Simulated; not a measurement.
**Run report: Mg6O7, geometry relaxation (part 2 of 3)**

Continued. System: Mg6O7 (slab, 26 atoms in the cell). Method: DFT LDA, scalar-relativistic, plane waves, PAW, PAW set soft_1, spin-polarised; cutoff 420 eV, 2×2×1 k-mesh, Gaussian smearing of 0.05 eV, collinear spins. The structure derives from an entry of the Crystallography Open Database. The input holds or restrains some coordinates. It belongs to a series of runs on one base structure; here: end point A relaxed.

What the program printed, continued:
```
relax step   7: F+E_penalty+E_count = -30605.00242236 eV  Δ(F+E_penalty+E_count) = -1.589e-1 eV  max|allowed force component| = 1.820e0 eV/Å  Δτ_max = 0.1954 Å  (14 SCF iters, dr2 threshold 1.00e-4 eV, accepted)
preconditioner: auto → Resta (q_TF=auto, 2.382 Å⁻¹)  ε∞=2.6  [insulator: Δε(μ)=0.119 eV  Ē_g=14.202 eV  σ=0.050 eV  W_gap=0.90  n_scr=108 (ndim 8)  ℏωp=17.8 eV  f_vac=0.435  D(μ)=3.42/eV (n_scr^D=6)  ε∞_Penn≈2.6  vacuum switching on, ρ_ref=1.5e-2 e/Å³]
spin=Collinear: Resta preconditioning applied to the charge; magnetization (m = ρ↑ − ρ↓) channel mixes plain (no charge-response kernel on spin).
preconditioner: auto → LDOS  [metal: Δε(μ)=0.010 eV  Ē_g=14.052 eV  σ=0.050 eV  W_gap=0.11  n_scr=108 (ndim 8)  ℏωp=17.7 eV  f_vac=0.435  D(μ)=21.16/eV (n_scr^D=188)]
spin=Collinear: LDOS preconditioning applied to the charge; magnetization (m = ρ↑ − ρ↓) channel mixes plain (no charge-response kernel on spin).
relax step   8: F+E_penalty+E_count = -30605.07423589 eV  Δ(F+E_penalty+E_count) = -7.181e-2 eV  max|allowed force component| = 1.460e0 eV/Å  Δτ_max = 0.1113 Å  (11 SCF iters, dr2 threshold 1.00e-4 eV, accepted)
preconditioner: auto → Resta (q_TF=auto, 2.382 Å⁻¹)  ε∞=2.6  [insulator: Δε(μ)=0.245 eV  Ē_g=13.883 eV  σ=0.050 eV  W_gap=1.00  n_scr=108 (ndim 8)  ℏωp=17.7 eV  f_vac=0.432  D(μ)=0.02/eV (n_scr^D=0)  ε∞_Penn≈2.6  vacuum switching on, ρ_ref=1.4e-2 e/Å³]
spin=Collinear: Resta preconditioning applied to the charge; magnetization (m = ρ↑ − ρ↓) channel mixes plain (no charge-response kernel on spin).
relax step   9: F+E_penalty+E_count = -30605.18352343 eV  Δ(F+E_penalty+E_count) = -1.093e-1 eV  max|allowed force component| = 5.660e-1 eV/Å  Δτ_max = 0.2000 Å  (9 SCF iters, dr2 threshold 1.00e-4 eV, accepted)
preconditioner: auto → Resta (q_TF=auto, 2.382 Å⁻¹)  ε∞=2.6  [insulator: Δε(μ)=0.341 eV  Ē_g=13.966 eV  σ=0.050 eV  W_gap=1.00  n_scr=108 (ndim 8)  ℏωp=17.7 eV  f_vac=0.433  D(μ)=0.00/eV (n_scr^D=0)  ε∞_Penn≈2.6  vacuum switching on, ρ_ref=1.4e-2 e/Å³]
spin=Collinear: Resta preconditioning applied to the charge; magnetization (m = ρ↑ − ρ↓) channel mixes plain (no charge-response kernel on spin).
relax step  10: F+E_penalty+E_count = -30605.20125743 eV  Δ(F+E_penalty+E_count) = -1.773e-2 eV  max|allowed force component| = 6.138e-1 eV/Å  Δτ_max = 0.0818 Å  (9 SCF iters, dr2 threshold 4.81e-5 eV, accepted)
preconditioner: auto → Resta (q_TF=auto, 2.382 Å⁻¹)  ε∞=2.6  [insulator: Δε(μ)=0.124 eV  Ē_g=13.971 eV  σ=0.050 eV  W_gap=0.90  n_scr=108 (ndim 8)  ℏωp=17.7 eV  f_vac=0.433  D(μ)=2.53/eV (n_scr^D=4)  ε∞_Penn≈2.6  vacuum switching on, ρ_ref=1.4e-2 e/Å³]
spin=Collinear: Resta preconditioning applied to the charge; magnetization (m = ρ↑ − ρ↓) channel mixes plain (no charge-response kernel on spin).
relax step  11: F+E_penalty+E_count = -30605.20768724 eV  Δ(F+E_penalty+E_count) = -6.430e-3 eV  max|allowed force component| = 3.588e-1 eV/Å  Δτ_max = 0.0885 Å  (10 SCF iters, dr2 threshold 5.66e-5 eV, accepted)
preconditioner: auto → Resta (q_TF=auto, 2.382 Å⁻¹)  ε∞=2.6  [insulator: Δε(μ)=0.245 eV  Ē_g=13.944 eV  σ=0.050 eV  W_gap=1.00  n_scr=108 (ndim 8)  ℏωp=17.7 eV  f_vac=0.432  D(μ)=0.02/eV (n_scr^D=0)  ε∞_Penn≈2.6  vacuum switching on, ρ_ref=1.4e-2 e/Å³]
spin=Collinear: Resta preconditioning applied to the charge; magnetization (m = ρ↑ − ρ↓) channel mixes plain (no charge-response kernel on spin).
relax step  12: F+E_penalty+E_count = -30605.22588732 eV  Δ(F+E_penalty+E_count) = -1.820e-2 eV  max|allowed force component| = 2.062e-1 eV/Å  Δτ_max = 0.0687 Å  (9 SCF iters, dr2 threshold 4.40e-5 eV, accepted)
preconditioner: auto → Resta (q_TF=auto, 2.382 Å⁻¹)  ε∞=2.6  [insulator: Δε(μ)=0.151 eV  Ē_g=13.965 eV  σ=0.050 eV  W_gap=0.96  n_scr=108 (ndim 8)  ℏωp=17.7 eV  f_vac=0.433  D(μ)=1.13/eV (n_scr^D=2)  ε∞_Penn≈2.6  vacuum switching on, ρ_ref=1.4e-2 e/Å³]
spin=Collinear: Resta preconditioning applied to the charge; magnetization (m = ρ↑ − ρ↓) channel mixes plain (no charge-response kernel on spin).
relax step  13: F+E_penalty+E_count = -30605.23183663 eV  Δ(F+E_penalty+E_count) = -5.949e-3 eV  max|allowed force component| = 2.643e-2 eV/Å  Δτ_max = 0.0179 Å  (8 SCF iters, dr2 threshold 1.40e-5 eV, accepted)
preconditioner: auto → Resta (q_TF=auto, 2.382 Å⁻¹)  ε∞=2.6  [insulator: Δε(μ)=0.191 eV  Ē_g=13.958 eV  σ=0.050 eV  W_gap=0.99  n_scr=108 (ndim 8)  ℏωp=17.7 eV  f_vac=0.433  D(μ)=0.28/eV (n_scr^D=0)  ε∞_Penn≈2.6  vacuum switching on, ρ_ref=1.4e-2 e/Å³]
spin=Collinear: Resta preconditioning applied to the charge; magnetization (m = ρ↑ − ρ↓) channel mixes plain (no charge-response kernel on spin).
relax step  14: F+E_penalty+E_count = -30605.23183707 eV  Δ(F+E_penalty+E_count) = -4.362e-7 eV  max|allowed force component| = 2.645e-2 eV/Å  Δτ_max = 0.0000 Å  (5 SCF iters, accepted)
```

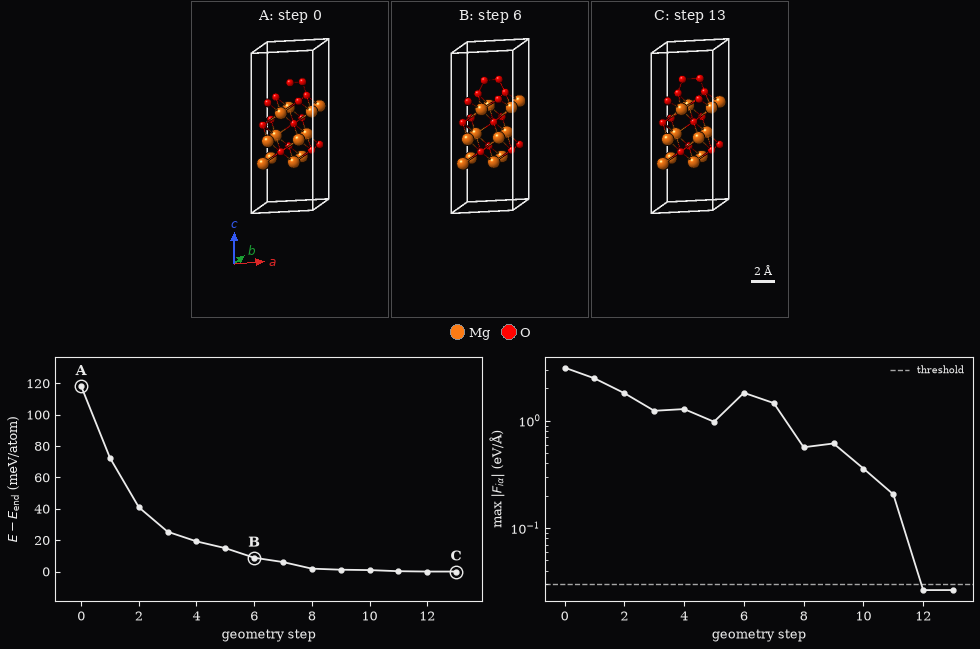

Fig. 1: Frames of the restrained relaxation (ball-and-stick view of the cell of the calculation, with the vacuum cut short (origin shifted), seen slightly off an axis) above the curves, on which the letters mark them (the first geometry is step 0 here and step 1 in the log).

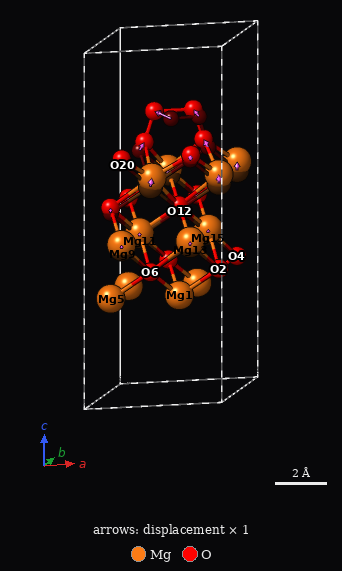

Fig. 2: Start (faint) and end (solid) with the displacements as pink arrows, at true length (ball-and-stick view of the cell of the calculation, with the vacuum cut short (origin shifted), seen slightly off an axis). Over 13 geometry steps the energy falls by 118 meV per atom. Largest force component left free by the constraints: 3.1 eV/Å at the start, 0.026 eV/Å at the end. O26 moves most: 0.81 Å. Largest moves by element: O 0.81 Å, Mg 0.39 Å. The cell stays as it was. Distances before and after: O18–O26 1.836 → 1.278 Å, O25–O26 1.321 → 1.608 Å, O16–Mg19 1.992 → 2.159 Å, O10–Mg17 1.992 → 2.148 Å. New near contacts form: O18–O26 (1.84 → 1.28 Å). Among the angles that change: O18–Mg21–O22 90.0° → 73.8°, Mg19–O20–Mg23 90.0° → 100.9°, O12–Mg19–O20 180.0° → 169.2°. (Atoms are counted from 1 in the order of the input.)

```
NSCF: frozen V_eff on 4 k-points
the band table was solved once a step of the walk had ended and its energy, with any forces and stress, was formed, with the checks that follow a solve (6125 applications of the Hamiltonian). They found nothing against the state; the energy, forces and stress were not computed again (output.eigenvalues in the input reference)
Magnetization: -1.4990 μB (101.2505 up, 102.7495 down)
Absolute magnetization: 1.5774 μB (∫|ρ↑−ρ↓|, with the PAW one-centre terms)
Spin contamination: 0.0029 ħ² per cell (⟨S²⟩ above its minimum at these occupations)
Per-site moments (μB) at R_I (Å): [(-3.462265076206406e-6, 0.8214937002738942), (-4.892972181476173e-6, 0.8214937002738946), (-6.9327475349665954e-6, 0.8214937002738946), (1.4337879884493311e-5, 0.8214937002738942), (-1.1343975989990665e-5, 0.8214937002738942), (-8.117955867608361e-6, 0.8214937002738946), (-7.068856807739194e-6, 0.8214937002738946), (5.984662712607481e-5, 0.8214937002738942), (8.9163039955271e-6, 0.8162316263224316), (-0.0006871274606022438, 0.8045374772451168), (7.066683749660107e-5, 0.8048150037362051), (0.0008259660565477901, 0.8198245562548638), (1.8089059868692227e-5, 0.8079466825480422), (-0.0006936360033018036, 0.8048150037362051), (7.056184664850324e-5, 0.8045374772451168), (0.001056938853085259, 0.8259247771745998), (4.9002653705531197e-5, 0.7589081358679918), (-0.09322599724807855, 0.5272898117605853), (-0.004529290278722443, 0.7727495534283622), (-0.2637122688142899, 0.772539790634587), (-0.00039139599591183944, 0.7783301694501458), (-0.09222389128962082, 0.5274815130157361), (-0.004556111109930088, 0.772539790634587), (-0.25380599205788007, 0.7589081358679918), (-0.18718442444282904, 0.5274815130157361), (-0.18772554896802426, 0.5272898117605853)]
Free energy (F): -30605.231837 eV
Harris-Foulkes:  -30605.231837 eV  (|F-HF|=9.50e-10)
Internal energy: -30605.231488 eV  (E = F + TS)
E sigma→0 (E₀):  -30605.231663 eV
Entropy (-TS):   -0.000349 eV (-0.013 meV/atom)
Fermi energy:    1.892856 eV
--- Per-component energies (eV) ---
  E_band       = -5163.025620
  E_kinetic    = 3255.578763
  E_local      = -127823.672869  (includes V_loc(G=0)·N_el)
  E_nonlocal   = 3108.752010
  E_hartree    = 59565.802081
  E_xc         = -1326.531633
  E_vxc        = -1710.635603  (∫ρ·V_xc dr)
  E_paw        = -5470.196765  (= ΣΔE_a)
  E_vpaw       = -1124.659194  (= ΣTr[D̂ρ^β])
  E_aug_tail   = 0.009862  (compensation charges beyond the density's cutoff)
  E_ewald      = 38081.864410
  E_core_change = 3.162653  (= ΣΔE_core)
  E_smearing   = -0.000349  (= −TS)
  E_closure    = 0.000000  (closes the sum)
  Σ components = -30605.231837   (vs F -30605.231837, Δ=0.00e0)
--- Forces (eV/Å), atoms counted from 1 ---
  atom   1  Mg     0.00028382     0.02682548    -0.39990971
  atom   2  O      0.05574348     0.05873573     0.52503439
[...]
  atom   3  Mg    -0.00671972    -0.02565444    -0.35697615
  atom   4  O      0.00050767    -0.08753855     0.26604757
  atom   5  Mg    -0.00025437     0.02438032    -0.44135344
  atom   6  O     -0.05413269     0.05780779     0.52391545
  atom   7  Mg     0.00690451    -0.02532038    -0.35694033
  atom   8  O      0.00132414    -0.02532238     0.25855088
  atom   9  Mg    -0.00114586    -0.00464502     0.00389316
  atom  10  O     -0.00292740     0.00218115     0.00153133
  atom  11  Mg    -0.00243530    -0.00246794    -0.00774275
  atom  12  O      0.00702030     0.00443114     0.00176699
  atom  13  Mg     0.00373170     0.00172690    -0.00388893
  atom  14  O     -0.00559296     0.00176210    -0.00536541
  atom  15  Mg     0.00361326    -0.00844710    -0.01192206
  atom  16  O     -0.00755175     0.00447611    -0.00203168
  atom  17  Mg     0.00731331     0.00643097     0.00329325
  atom  18  O     -0.00223609     0.01288686    -0.00453612
  atom  19  Mg     0.01635614    -0.01322158     0.01505502
  atom  20  O     -0.00897972    -0.00662632    -0.00406931
  atom  21  Mg    -0.01943310     0.00994917     0.00347030
  atom  22  O      0.01765661    -0.02644926     0.01254690
  atom  23  Mg    -0.01682352     0.00495176     0.01112194
  atom  24  O      0.00019035     0.00082801    -0.01245474
  atom  25  O      0.01472844     0.00341096    -0.00100529
  atom  26  O     -0.00710649     0.00484839    -0.01836064
  max |Σ_I F_I| component: 3.29e-4 eV/Å
--- Band table (eV; the first three rows and the last of 8) ---
  k-point 0 ↑: bands = ["-72.5229", "-72.5122", "-72.4992", "-72.4949", "-71.5899", "-71.4500", "-71.4416", "-71.4329", "-71.2104", "-70.6704", "-70.1022", "-70.0948", "-40.0361", "-40.0311", "-40.0249", "-39.9472", "-39.9467", "-39.9393", "-39.9274", "-39.9177", "-39.9149", "-39.9110", "-39.8980", "-39.8923", "-39.0749", "-39.0670", "-39.0205", "-38.9688", "-38.9200", "-38.9127", "-38.8853", "-38.8793", "-38.8686", "-38.8618", "-38.8573", "-38.8522", "-38.7341", "-38.6799", "-38.5540", "-38.1830", "-38.1482", "-38.0509", "-37.6219", "-37.6157", "-37.5610", "-37.5117", "-37.4973", "-37.4713", "-24.4228", "-22.6579", "-17.8093", "-16.6970", "-16.5691", "-16.5139", "-16.4606", "-15.6730", "-15.6207", "-15.5687", "-14.8736", "-13.3052", "-12.8450", "-12.0947", "-8.2578", "-6.5400", "-5.6213", "-5.3581", "-5.3056", "-5.3034", "-5.1926", "-5.1375", "-4.4619", "-4.4118", "-4.3551", "-4.2050", "-2.8967", "-2.8558", "-2.8123", "-2.6860", "-2.5601", "-2.1867", "-2.0590", "-2.0453", "-1.8022", "-1.7848", "-1.7619", "-0.9856", "-0.9785", "-0.9518", "-0.8787", "-0.8407", "-0.8194", "-0.1686", "-0.0272", "-0.0192", "0.1118", "0.5086", "1.2877", "1.4090", "1.6269", "1.6828", "2.1286", "2.3740", "4.0419", "4.4421", "4.4608", "4.4685", "5.7537", "6.0042", "6.0282", "6.0348", "6.7032", "7.6302", "8.0346", "8.4616", "8.7980", "9.1057", "9.2775", "9.4066", "9.5711", "9.8739", "10.0021", "10.3379", "10.8974", "11.0037", "11.0808", "11.2145", "11.8250", "11.8607", "11.9457"]
  k-point 1 ↑: bands = ["-72.5212", "-72.5117", "-72.5013", "-72.4949", "-71.5897", "-71.4487", "-71.4416", "-71.4343", "-71.2104", "-70.6704", "-70.1023", "-70.0948", "-40.0188", "-39.9991", "-39.9841", "-39.9720", "-39.9669", "-39.9570", "-39.9407", "-39.9227", "-39.9211", "-39.9102", "-39.9024", "-39.8923", "-39.0588", "-39.0562", "-39.0196", "-38.9525", "-38.9132", "-38.9037", "-38.8958", "-38.8868", "-38.8815", "-38.8694", "-38.8662", "-38.8657", "-38.7333", "-38.6784", "-38.5529", "-38.1816", "-38.1452", "-38.0485", "-37.6274", "-37.6177", "-37.5638", "-37.5125", "-37.4974", "-37.4715", "-24.4205", "-22.6588", "-17.2504", "-17.1751", "-16.5909", "-16.4841", "-16.2542", "-16.1405", "-15.6753", "-15.5780", "-14.8376", "-13.3846", "-12.8471", "-12.0973", "-8.2786", "-6.4794", "-5.3670", "-5.1678", "-4.6499", "-4.5575", "-4.4213", "-4.3381", "-4.0850", "-3.9514", "-3.7839", "-3.5919", "-3.5327", "-3.2484", "-3.1376", "-2.7379", "-2.5812", "-2.5386", "-2.4912", "-2.4303", "-2.0616", "-2.0002", "-1.9450", "-1.8483", "-1.8165", "-1.7940", "-1.4470", "-1.3556", "-0.8337", "-0.5483", "-0.3537", "-0.0144", "0.3236", "0.6095", "1.0576", "1.4069", "1.7107", "1.7472", "1.7901", "1.9810", "2.3665", "3.9975", "3.9998", "4.0302", "6.7475", "7.6595", "7.7149", "8.0715", "8.0781", "8.4388", "8.7497", "8.9989", "9.5753", "9.6323", "9.7010", "9.7449", "10.0926", "10.2092", "10.4532", "10.7518", "10.7664", "10.9119", "11.1476", "11.1590", "11.3052", "11.4337", "11.5573"]
```

Timing: the LDA relaxation behind this (26 atoms in its input) took 2 min (wall time) on 4 threads of Intel Xeon 6975P-C (Granite Rapids), with a peak memory of 1.9 GiB. Launch command: `dft run input.yaml --threads 4 --pin off --max-ram 10240MiB --backend cpu --events-out ev --progress --plain --runs-dir out`. The host was shared, and the program was a development build.
